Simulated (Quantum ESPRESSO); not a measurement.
# Sr3Cr2O8: spin-resolved density of states

Where do the states of the two spins of Sr3Cr2O8 lie?

Main program and level: Quantum ESPRESSO 7.5; PBE with U = 3.5 eV on Cr d (ortho-atomic projectors); plane waves with GBRV 1.5 PBE potentials, no spin-orbit coupling.

## Step 1: Starting point

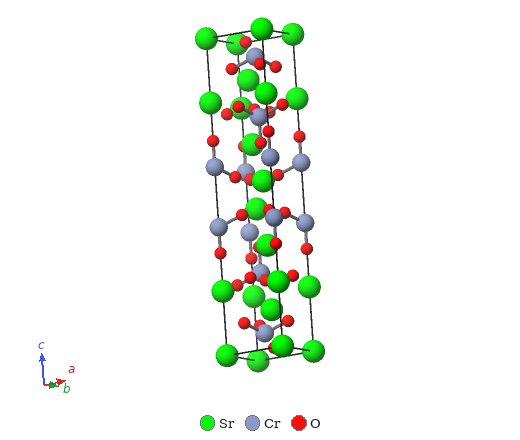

The starting structure, seen from a free direction (strontium green, chromium light blue, oxygen red). This picture shows the conventional cell, with its axes. Some periodic images of atoms are drawn too.

The cell comes from the Crystallography Open Database.

## Step 2: Ground-state run

This state came out lowest in a comparison of starts that is told elsewhere.

File pw.in:

```
&CONTROL
  calculation = 'scf'
  prefix = 'pwscf'
  outdir = './tmp'
  pseudo_dir = './pseudo'
  disk_io = 'low'
  tprnfor = .true.
  tstress = .true.
/
&SYSTEM
  ibrav = 0
  celldm(1) = 8
  nat = 13
  ntyp = 3
  ecutwfc = 40
  ecutrho = 280
  nbnd = 76
  occupations = 'smearing'
  smearing = 'fd'
  degauss = 0.00734986
  nspin = 2
  starting_magnetization(1) = 0
  starting_magnetization(2) = 0.2143
  starting_magnetization(3) = 0
/
&ELECTRONS
  conv_thr = 2.6d-08
  electron_maxstep = 150
  mixing_beta = 0.3
/
ATOMIC_SPECIES
Sr     87.6200 sr_pbe_v1.uspp.F.UPF
Cr     51.9961 cr_pbe_v1.5.uspp.F.UPF
O      15.9990 o_pbe_v1.2.uspp.F.UPF
CELL_PARAMETERS alat
   0.6569160440730    0.3792706548767    1.5921722111999
  -0.6569160440730    0.3792706548767    1.5921722111999
   0.0000000000000   -0.7585413097534    1.5921722111999
ATOMIC_POSITIONS crystal
Sr      0.0000000000    0.0000000000    0.0000000000
Sr      0.2030000000    0.2030000000    0.2030000000
Sr      0.7970000000    0.7970000000    0.7970000000
Cr      0.4050000000    0.4050000000    0.4050000000
Cr      0.5950000000    0.5950000000    0.5950000000
O       0.3230000000    0.3230000000    0.3230000000
O       0.6770000000    0.6770000000    0.6770000000
O       0.7330000000    0.2250000000    0.7330000000
O       0.7330000000    0.7330000000    0.2250000000
O       0.2250000000    0.7330000000    0.7330000000
O       0.2670000000    0.7750000000    0.2670000000
O       0.7750000000    0.2670000000    0.2670000000
O       0.2670000000    0.2670000000    0.7750000000
K_POINTS automatic
6 6 6 0 0 0
HUBBARD {ortho-atomic}
U Cr-3d 3.5000
```

Started as:

```
$ OMP_NUM_THREADS=1 mpirun -n 4 pw.x -nk 4 -in pw.in > pw.out
```

The program printed:

```text
Program PWSCF v.7.5 starts

     Message from routine setup:
     using ibrav=0 with symmetry is DISCOURAGED, use correct ibrav instead

     K-points division:     npool     =       4
     Subspace diagonalization in iterative solution of the eigenvalue problem:

     bravais-lattice index     =            0
     lattice parameter (alat)  =       8.0000  a.u.
     unit-cell volume          =    1218.6258 (a.u.)^3
     number of atoms/cell      =           13
     number of atomic types    =            3
     number of electrons       =       106.00
     number of Kohn-Sham states=           76
     kinetic-energy cutoff     =      40.0000  Ry
     charge density cutoff     =     280.0000  Ry
     scf convergence threshold =      2.6E-08
     mixing beta               =       0.3000
     number of iterations used =            8  plain     mixing
     Exchange-correlation= SLA  PW   PBE  PBE
                           (   1   4   3   4   0   0   0)
     Hubbard projectors: ortho-atomic
     Hubbard parameters of DFT+U (Dudarev formulation) in eV:
     U(Cr-3d) =  3.5000

     Internal variables: lda_plus_u =T, lda_plus_u_kind = 0

     Internal variables: orbital_resolved =F, hub_pot_fix =F, apply_U = F

     celldm(1)=   8.000000  celldm(2)=   0.000000  celldm(3)=   0.000000
     celldm(4)=   0.000000  celldm(5)=   0.000000  celldm(6)=   0.000000

     crystal axes: (cart. coord. in units of alat)
               a(1) = (   0.656916   0.379271   1.592172 )
               a(2) = (  -0.656916   0.379271   1.592172 )
               a(3) = (   0.000000  -0.758541   1.592172 )

     reciprocal axes: (cart. coord. in units 2 pi/alat)
               b(1) = (  0.761132  0.439440  0.209358 )
               b(2) = ( -0.761132  0.439440  0.209358 )
               b(3) = (  0.000000 -0.878880  0.209358 )

     PseudoPot. # 1 for Sr read from file:
     sr_pbe_v1.uspp.F.UPF
     Pseudo is Ultrasoft + core correction, Zval = 10.0

     PseudoPot. # 2 for Cr read from file:
     cr_pbe_v1.5.uspp.F.UPF
     Pseudo is Ultrasoft + core correction, Zval = 14.0

     PseudoPot. # 3 for O  read from file:
     o_pbe_v1.2.uspp.F.UPF
     Pseudo is Ultrasoft + core correction, Zval =  6.0

     atomic species   valence    mass     pseudopotential
     Sr               10.00    87.62000     Sr( 1.00)
     Cr               14.00    51.99610     Cr( 1.00)
     O                 6.00    15.99900     O ( 1.00)

     Starting magnetic structure
     atomic species   magnetization
     Sr              0.000
     Cr              0.214
     O               0.000

     12 Sym. Ops., with inversion, found

   Cartesian axes

     site n.     atom                  positions (alat units)
         1        Sr     tau(   1) = (   0.0000000   0.0000000   0.0000000  )
         2        Sr     tau(   2) = (  -0.0000000  -0.0000000   0.9696329  )
         3        Sr     tau(   3) = (  -0.0000000  -0.0000000   3.8068838  )
         4        Cr     tau(   4) = (   0.0000000  -0.0000000   1.9344892  )
         5        Cr     tau(   5) = (  -0.0000000   0.0000000   2.8420274  )
         6        O      tau(   6) = (   0.0000000   0.0000000   1.5428149  )
         7        O      tau(   7) = (  -0.0000000  -0.0000000   3.2337018  )
         8        O      tau(   8) = (   0.3337134  -0.1926695   2.6923632  )
         9        O      tau(   9) = (   0.0000000   0.3853390   2.6923632  )
        10        O      tau(  10) = (  -0.3337134  -0.1926695   2.6923632  )
        11        O      tau(  11) = (  -0.3337134   0.1926695   2.0841534  )
        12        O      tau(  12) = (   0.3337134   0.1926695   2.0841534  )
        13        O      tau(  13) = (  -0.0000000  -0.3853390   2.0841534  )

     number of k points=    32  Fermi-Dirac smearing, width (Ry)=  0.0073
                       cart. coord. in units 2pi/alat
        k(    1) = (   0.0000000   0.0000000   0.0000000), wk =   0.0046296
        k(    2) = (   0.0000000  -0.1464800   0.0348929), wk =   0.0277778
        k(    3) = (   0.0000000  -0.2929599   0.0697859), wk =   0.0277778
        k(    4) = (   0.0000000   0.4394399  -0.1046788), wk =   0.0138889
        k(    5) = (  -0.1268554  -0.0732400   0.0697859), wk =   0.0277778
        [... 27 further k-points ...]

     Dense  grid:    96337 G-vectors     FFT dimensions: (  75,  75,  75)

     Smooth grid:    41637 G-vectors     FFT dimensions: (  60,  60,  60)

     Check: negative core charge=   -0.000004
     Generating pointlists ...
     new r_m :   0.2364 (alat units)  1.8915 (a.u.) for type    1
     new r_m :   0.1616 (alat units)  1.2925 (a.u.) for type    2
     new r_m :   0.1616 (alat units)  1.2925 (a.u.) for type    3

     Initial potential from superposition of free atoms

     starting charge     103.8990, renormalised to     106.0000

     negative rho (up, down):  9.890E-02 9.833E-02

     STARTING HUBBARD OCCUPATIONS:

     =================== HUBBARD OCCUPATIONS ===================
     ------------------------ ATOM    4 ------------------------
     Tr[ns(  4)] (up, down, total) =   3.40000  0.00000  3.40000
     Atomic magnetic moment for atom   4 =   3.40000
     [... lines left out ...]
     ------------------------ ATOM    5 ------------------------
     Tr[ns(  5)] (up, down, total) =   3.40000  0.00000  3.40000
     Atomic magnetic moment for atom   5 =   3.40000
     [... lines left out ...]
     Number of occupied Hubbard levels =    6.8000

     Atomic wfc used for Hubbard projectors are orthogonalized

     Starting wfcs are   91 randomized atomic wfcs

     Self-consistent Calculation

     iteration #  1     ecut=    40.00 Ry     beta= 0.30
     Davidson diagonalization with overlap
     ethr =  1.00E-02,  avg # of iterations =  2.5

     =================== HUBBARD OCCUPATIONS ===================
     ------------------------ ATOM    4 ------------------------
     Tr[ns(  4)] (up, down, total) =   2.25379  0.70118  2.95497
     Atomic magnetic moment for atom   4 =   1.55261
     [... lines left out ...]
     ------------------------ ATOM    5 ------------------------
     Tr[ns(  5)] (up, down, total) =   2.25379  0.70118  2.95497
     Atomic magnetic moment for atom   5 =   1.55261
     [... lines left out ...]
     Number of occupied Hubbard levels =    5.9099

     negative rho (up, down):  9.826E-02 9.905E-02

     total energy              =    -819.39749842 Ry
     estimated scf accuracy    <       4.45467424 Ry

     total magnetization       =     2.00 Bohr mag/cell
     absolute magnetization    =     4.08 Bohr mag/cell

     iteration #  2     ecut=    40.00 Ry     beta= 0.30
     Davidson diagonalization with overlap
     ethr =  4.20E-03,  avg # of iterations =  2.0

     negative rho (up, down):  9.757E-02 9.904E-02

     total energy              =    -819.67297893 Ry
     estimated scf accuracy    <       6.02762866 Ry

     total magnetization       =     2.01 Bohr mag/cell
     absolute magnetization    =     4.65 Bohr mag/cell

     [... further iterations left out ...]

     iteration # 14     ecut=    40.00 Ry     beta= 0.30
     Davidson diagonalization with overlap
     ethr =  1.40E-10,  avg # of iterations =  2.2

     negative rho (up, down):  9.941E-02 1.034E-01

     total energy              =    -820.48307255 Ry
     estimated scf accuracy    <       0.00000004 Ry

     total magnetization       =     2.00 Bohr mag/cell
     absolute magnetization    =     3.31 Bohr mag/cell

     iteration # 15     ecut=    40.00 Ry     beta= 0.30
     Davidson diagonalization with overlap
     ethr =  4.01E-11,  avg # of iterations =  2.0

     negative rho (up, down):  9.941E-02 1.034E-01

     Magnetic moment per site  (integrated on atomic sphere of radius R)
     atom   1 (R=0.236)  charge=  6.9428  magn= -0.0008
     atom   2 (R=0.236)  charge=  6.9592  magn=  0.0013
     atom   3 (R=0.236)  charge=  6.9592  magn=  0.0013
     atom   4 (R=0.162)  charge=  9.7677  magn=  0.9876
     atom   5 (R=0.162)  charge=  9.7677  magn=  0.9876
     atom   6 (R=0.162)  charge=  4.5754  magn= -0.0558
     atom   7 (R=0.162)  charge=  4.5754  magn= -0.0558
     atom   8 (R=0.162)  charge=  4.5497  magn= -0.0698
     atom   9 (R=0.162)  charge=  4.5497  magn= -0.0698
     atom  10 (R=0.162)  charge=  4.5497  magn= -0.0698
     atom  11 (R=0.162)  charge=  4.5497  magn= -0.0698
     atom  12 (R=0.162)  charge=  4.5497  magn= -0.0698
     atom  13 (R=0.162)  charge=  4.5497  magn= -0.0698

     End of self-consistent calculation

     =================== HUBBARD OCCUPATIONS ===================
     ------------------------ ATOM    4 ------------------------
     Tr[ns(  4)] (up, down, total) =   2.73190  1.41226  4.14415
     Atomic magnetic moment for atom   4 =   1.31964
     [... lines left out ...]
     ------------------------ ATOM    5 ------------------------
     Tr[ns(  5)] (up, down, total) =   2.73190  1.41226  4.14415
     Atomic magnetic moment for atom   5 =   1.31964
     [... lines left out ...]
     Number of occupied Hubbard levels =    8.2883

     [... lines left out ...]
     the Fermi energy is     8.8053 ev

!    total energy              =    -820.48307266 Ry
     estimated scf accuracy    <          6.9E-09 Ry
     smearing contrib. (-TS)   =      -0.01373923 Ry
     internal energy E=F+TS    =    -820.46933343 Ry

     The total energy is F=E-TS. E is the sum of the following terms:
     one-electron contribution =    -361.04562743 Ry
     hartree contribution      =     231.16663061 Ry
     xc contribution           =    -158.11451822 Ry
     ewald contribution        =    -533.01371763 Ry
     Hubbard energy            =       0.53789925 Ry

     total magnetization       =     2.00 Bohr mag/cell
     absolute magnetization    =     3.31 Bohr mag/cell

     convergence has been achieved in  15 iterations

     negative rho (up, down):  9.941E-02 1.034E-01

     Forces acting on atoms (cartesian axes, Ry/au):

     atom    1 type  1   force =    -0.00000000    0.00000000   -0.00000000
     atom    2 type  1   force =    -0.00000000   -0.00000000   -0.00222708
     atom    3 type  1   force =    -0.00000000    0.00000000    0.00222708
     atom    4 type  2   force =     0.00000000    0.00000000    0.08857823
     atom    5 type  2   force =    -0.00000000    0.00000000   -0.08857823
     atom    6 type  3   force =     0.00000000    0.00000000   -0.04022337
     atom    7 type  3   force =    -0.00000000   -0.00000000    0.04022337
     atom    8 type  3   force =    -0.03004705    0.01734767    0.02039559
     atom    9 type  3   force =    -0.00000000   -0.03469534    0.02039559
     atom   10 type  3   force =     0.03004705    0.01734767    0.02039559
     atom   11 type  3   force =     0.03004705   -0.01734767   -0.02039559
     atom   12 type  3   force =    -0.03004705   -0.01734767   -0.02039559
     atom   13 type  3   force =     0.00000000    0.03469534   -0.02039559

     Total force =     0.169282     Total SCF correction =     0.000125

     Computing stress (Cartesian axis) and pressure

     negative rho (up, down):  9.941E-02 1.034E-01
          total   stress  (Ry/bohr**3)                   (kbar)     P=       14.87
  -0.00000259   0.00000000   0.00000000           -0.38        0.00        0.00
   0.00000000  -0.00000259   0.00000000            0.00       -0.38        0.00
  -0.00000000   0.00000000   0.00030842           -0.00        0.00       45.37

=------------------------------------------------------------------------------=
   JOB DONE.
=------------------------------------------------------------------------------=
```

Run time: 13 min. Hardware: 4 MPI ranks of Arm Neoverse N1, shared host; peak memory 1.4 GiB.

Spin moment in the atom's sphere by atom:

```
atom  spin moment in the atom's sphere (μB)
 Sr1                                 -0.001
 Sr2                                  0.001
 Sr3                                  0.001
 Cr4                                  0.988
 Cr5                                  0.988
  O6                                 -0.056
  O7                                 -0.056
  O8                                 -0.070
  O9                                 -0.070
 O10                                 -0.070
 O11                                 -0.070
 O12                                 -0.070
 O13                                 -0.070
```

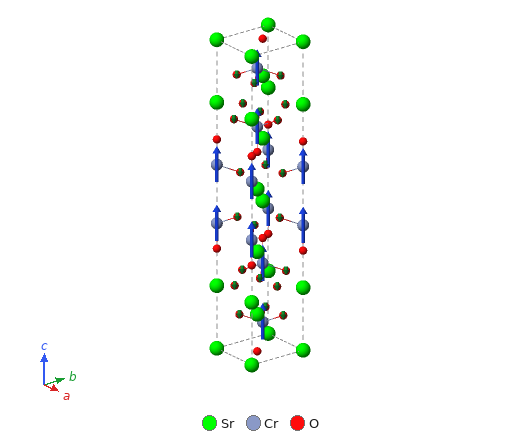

Spin moment in the atom's sphere as arrows, the longest 0.988 μB. Up and down stand for the sign. Arrows give size and sign along the axis of quantisation, drawn up and down the page. Each arrow also spans its atom, so small moments look longer than they are. The two directions have two colours. Some periodic images of atoms are drawn too.

Read from the output:

| Item | Value |
| --- | --- |
| smearing term TS | 0.1869 eV |
| pressure | 1.487 GPa |
| magnetization | 2 μB |
| absolute magnetization | 3.31 μB |
| final state | ferromagnetic |

[end of part 1 of 2]

[Logs and program files are shortened in this print: banners, set-up blocks, solver, clock and traceback lines can be left out without a mark of their own.]

[Logs are printed without paths, hosts, clocks, repeated set-up lines and the standing remarks that a program may print on its own settings, such as how far it seeks lower states.]

[Hosts, paths, dates, database ids (printed as entryN), source tags and the programs' standing remarks are cut or masked in the printed files.]

[Where a cell is said to come from a database of computed structures, the database is the Materials Project.]
